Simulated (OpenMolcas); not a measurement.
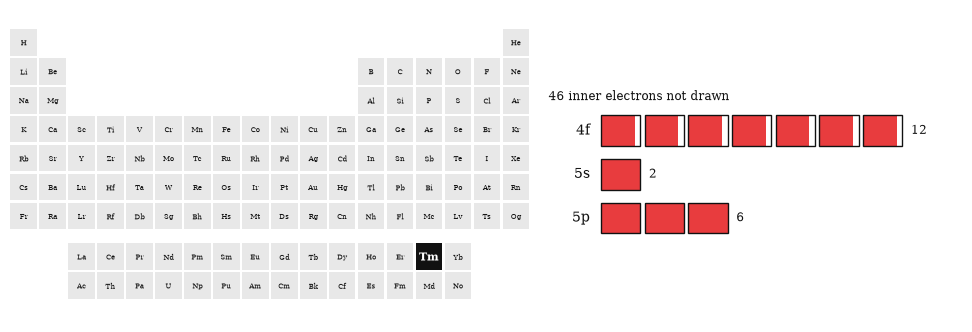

Figure 1. Left, the place of thulium in the periodic table; right, the outer shells of the leading configuration of the lowest level: a box for each of the 2l + 1 orbitals, shaded by the share of the shell that is filled, with the electron count at the right.

# Run report: Tm³⁺, multiconfigurational calculation (part 1 of 2)

- system: Tm³⁺, among 8 point charges of −1 e at 2.53 Å, square antiprism (D4d), axial distortion 0.98, whose field is part of the energies.
- method: state-averaged CASSCF, active space 12 electrons in the shell 4f, basis ANO-RCC-VDZP, DKH2 scalar Hamiltonian, spin-orbit coupling by RASSI with atomic mean-field integrals (OpenMolcas)

### The input
```
&GATEWAY
Coord
1

Tm 0.0 0.0 0.0
Basis=ANO-RCC-VDZP
Group=NoSym
NoMove
AngMom=0.0 0.0 0.0
AMFI
XField
8 Angstrom 0
1.941311 0.804117 1.409115 -1.000000
-0.804117 1.941311 1.409115 -1.000000
-1.941311 -0.804117 1.409115 -1.000000
0.804117 -1.941311 1.409115 -1.000000
1.941311 -0.804117 -1.409115 -1.000000
0.804117 1.941311 -1.409115 -1.000000
-1.941311 0.804117 -1.409115 -1.000000
-0.804117 -1.941311 -1.409115 -1.000000
&SEWARD
&RASSCF
FileOrb=start.orb
Symmetry=1
Spin=3
nActEl=12 0 0
Inactive=27
Ras2=7
CIRoot=21 21 1
SDav=21
CIMx=300
Iter=120 100
PrWF=0.3
OrbListing=Nothing
MaxOrb=0
>>> COPY $Project.JobIph JOB001
&RASSCF
FileOrb=start.orb
Symmetry=1
Spin=1
nActEl=12 0 0
Inactive=27
Ras2=7
CIRoot=28 28 1
SDav=28
CIMx=300
Iter=120 100
PrWF=0.3
OrbListing=Nothing
MaxOrb=0
CIOnly
>>> COPY $Project.JobIph JOB002
&RASSI
NrOfJobIphs=2 21 27
1 2 3 4 5 6 7 8 9 10 11 12 13 14 15 16 17 18 19 20 21
1 2 3 4 5 6 7 8 9 10 11 12 13 14 15 16 17 18 19 20 21 22 23 24 25 26 27
IphNames
JOB001
JOB002
EJob
SpinOrbit
DIPRint=1.0
SOCoupling=1000.0
Subsets=2
Property=9
'ANGMOM' 1 'ANGMOM' 2 'ANGMOM' 3 'MLTPL  1' 1 'MLTPL  1' 2 'MLTPL  1' 3
'AMFI' 1 'AMFI' 2 'AMFI' 3
SOProperty=3
'ANGMOM' 1 'ANGMOM' 2 'ANGMOM' 3
```

The file start.orb holds starting orbitals from an earlier step. A driver script formed the levels outside the program, from RASSI's spin-orbit matrix and the active-space energies, averaged over the components of each term or state.

Launched with:
```bash
OMP_NUM_THREADS=1 MOLCAS_MEM=2252 MOLCAS_PROJECT=a pymolcas a.inp > a.log  # once for each step of the input, in one work folder
```

### Output (extracts)
```
--- SEWARD ---
Basis set label: TM.ANO-RCC...7S6P4D2F1G.

      Electronic valence basis set:
      ------------------
      Associated Effective Charge  69.000000 au
      Associated Actual Charge     69.000000 au
      Nuclear Model: Point charge

      Shell  nPrim  nBasis  Cartesian Spherical Contaminant
         s      25       7        X
         p      22       6        X
         d      15       4                 X
         f      11       2                 X
         g       4       1                 X
                  Relativistic Douglas-Kroll-Hess integrals:
                    - DKH order of Hamiltonian: 2
                    - DKH order of Properties : 0
                  Atomic mean-field integrals
--- RASSCF ---
Wave function specifications:
      -----------------------------

      Number of closed shell electrons          54
      Number of electrons in active shells      12
      Max number of holes in RAS1 space          0
      Max nr of electrons in RAS3 space          0
      Number of inactive orbitals               27
      Number of active orbitals                  7
      Number of secondary orbitals              34
      Spin quantum number                      1.0
      State symmetry                             1
Orbital specifications:
      -----------------------

      Symmetry species                           1
                                                 a
      Frozen orbitals                            0
      Inactive orbitals                         27
      Active orbitals                            7
      RAS1 orbitals                              0
      RAS2 orbitals                              7
      RAS3 orbitals                              0
      Secondary orbitals                        34
      Deleted orbitals                           0
      Number of basis functions                 68
      Number of CSFs                            21
      Number of root(s) required                21
      Iter CI   SX   CI       RASSCF       Energy    max ROT     max BLB   max BLB  Level Ln srch  Step   QN
          iter iter root      energy       change     param      element    value   shift minimum  type update
 Nr of preliminary CI iterations:   1
      Total energies have been shifted. Add               -13000.00 au
        1   1    7    0  -558.19013303    0.00E+00  -6.46E-02   33  58 1  4.29E-01*  0.03   0.00    SX    NO
        2   1    8    0  -558.21639162   -2.63E-02*  7.31E-02   31  56 1 -4.37E-01*  0.00   0.00    SX    NO
        3   1    7    0  -558.18184341    3.45E-02*  7.54E-02   33  58 1  5.05E-01*  0.02   0.00    SX    NO
        4   1    8    0  -558.18550062   -3.66E-03*  7.82E-02   31  56 1 -4.77E-01*  0.03   0.00    SX    NO
        5   1    7    0  -558.15761897    2.79E-02*  4.21E-02   31  56 1  5.41E-01*  0.04   0.49    SX   YES
        6   1    7    0  -558.35649214   -1.99E-01*  2.15E-03   31  56 1 -2.35E-02*  0.00   0.95    QN   YES
        7   1    6    0  -558.35695612   -4.64E-04*  5.60E-04   31  56 1  6.83E-03*  0.00   0.81    QN   YES
        8   1    5    0  -558.35698610   -3.00E-05* -3.44E-05   31  56 1  1.87E-04*  0.00   1.02    QN   YES
        9   1    4    0  -558.35698617   -6.80E-08*  4.17E-06   27  42 1  2.38E-05   0.00   1.10    QN   YES
       10   1    3    0  -558.35698617   -7.49E-10   1.69E-06   24  36 1  8.86E-07   0.00   1.01    QN   YES
      Convergence after 10 iterations
       11   1    3    0  -558.35698617   -1.27E-11   1.69E-06   33  43 1 -2.08E-07   0.00   1.01    QN   YES
      Natural orbitals and occupation numbers for root  1
      sym 1:   1.500000   1.500000   2.000000   2.000000   2.000000   1.500000   1.500000
      Natural orbitals and occupation numbers for root  2
      sym 1:   1.500000   1.500000   2.000000   2.000000   2.000000   1.500000   1.500000
      Natural orbitals and occupation numbers for root  3
      sym 1:   1.500000   2.000000   2.000000   1.500000   1.500000   2.000000   1.500000
::    RASSCF root number  1 Total energy: -13558.39392587
::    RASSCF root number  2 Total energy: -13558.39392587
::    RASSCF root number  3 Total energy: -13558.39311469
::    RASSCF root number  4 Total energy: -13558.39311466
::    RASSCF root number  5 Total energy: -13558.39303140
::    RASSCF root number  6 Total energy: -13558.39301317
::    RASSCF root number  7 Total energy: -13558.39301317
::    RASSCF root number  8 Total energy: -13558.39297310
::    RASSCF root number  9 Total energy: -13558.39297310
::    RASSCF root number 10 Total energy: -13558.39295415
::    RASSCF root number 11 Total energy: -13558.39295415
::    RASSCF root number 12 Total energy: -13558.35719272
::    RASSCF root number 13 Total energy: -13558.35712866
::    RASSCF root number 14 Total energy: -13558.35712866
::    RASSCF root number 15 Total energy: -13558.35688421
::    RASSCF root number 16 Total energy: -13558.35688421
::    RASSCF root number 17 Total energy: -13558.35683048
::    RASSCF root number 18 Total energy: -13558.35683048
::    RASSCF root number 19 Total energy: -13558.22486199
::    RASSCF root number 20 Total energy: -13558.22398744
::    RASSCF root number 21 Total energy: -13558.22398744
--- RASSCF ---
Wave function specifications:
      -----------------------------

      Number of closed shell electrons          54
      Number of electrons in active shells      12
      Max number of holes in RAS1 space          0
      Max nr of electrons in RAS3 space          0
      Number of inactive orbitals               27
      Number of active orbitals                  7
      Number of secondary orbitals              34
      Spin quantum number                      0.0
      State symmetry                             1
Orbital specifications:
      -----------------------

      Symmetry species                           1
                                                 a
      Frozen orbitals                            0
      Inactive orbitals                         27
      Active orbitals                            7
      RAS1 orbitals                              0
      RAS2 orbitals                              7
      RAS3 orbitals                              0
      Secondary orbitals                        34
      Deleted orbitals                           0
      Number of basis functions                 68
      Number of CSFs                            28
      Number of root(s) required                28
      Iter CI   SX   CI       RASSCF       Energy    max ROT     max BLB   max BLB  Level Ln srch  Step   QN
          iter iter root      energy       change     param      element    value   shift minimum  type update
 Nr of preliminary CI iterations:   1
        1   1    0    0-13558.27198943    0.00E+00   0.00E+00   33  58 1 -7.79E-03*  0.00   0.00    SX    NO
      Natural orbitals and occupation numbers for root  1
      sym 1:   1.880753   1.360876   1.987026   1.542974   1.987026   1.360593   1.880753
      Natural orbitals and occupation numbers for root  2
      sym 1:   1.728994   1.541808   1.729056   2.000000   1.729056   1.542091   1.728994
      Natural orbitals and occupation numbers for root  3
      sym 1:   1.729025   1.541953   1.729025   2.000000   1.729024   1.541949   1.729024
::    RASSCF root number  1 Total energy: -13558.35239937
::    RASSCF root number  2 Total energy: -13558.35239751
::    RASSCF root number  3 Total energy: -13558.35239716
::    RASSCF root number  4 Total energy: -13558.35218960
::    RASSCF root number  5 Total energy: -13558.35218960
::    RASSCF root number  6 Total energy: -13558.35179044
::    RASSCF root number  7 Total energy: -13558.35179044
::    RASSCF root number  8 Total energy: -13558.35173744
::    RASSCF root number  9 Total energy: -13558.35173744
::    RASSCF root number 10 Total energy: -13558.26604137
::    RASSCF root number 11 Total energy: -13558.26604137
::    RASSCF root number 12 Total energy: -13558.26569685
::    RASSCF root number 13 Total energy: -13558.26526902
::    RASSCF root number 14 Total energy: -13558.26526902
::    RASSCF root number 15 Total energy: -13558.23929470
::    RASSCF root number 16 Total energy: -13558.23929470
::    RASSCF root number 17 Total energy: -13558.23926836
::    RASSCF root number 18 Total energy: -13558.23926836
::    RASSCF root number 19 Total energy: -13558.23897070
::    RASSCF root number 20 Total energy: -13558.23897049
::    RASSCF root number 21 Total energy: -13558.23852859
::    RASSCF root number 22 Total energy: -13558.23852859
::    RASSCF root number 23 Total energy: -13558.23811681
::    RASSCF root number 24 Total energy: -13558.23811681
::    RASSCF root number 25 Total energy: -13558.23783410
::    RASSCF root number 26 Total energy: -13558.23783410
::    RASSCF root number 27 Total energy: -13558.23773407
::    RASSCF root number 28 Total energy: -13558.01699707
```

(Continued in part 2.) Outcome of the run: converged.

Run time: the OpenMolcas run behind this took 9.3 s (wall time) on one thread of Arm Neoverse V2. The host was shared, so the time is rough.
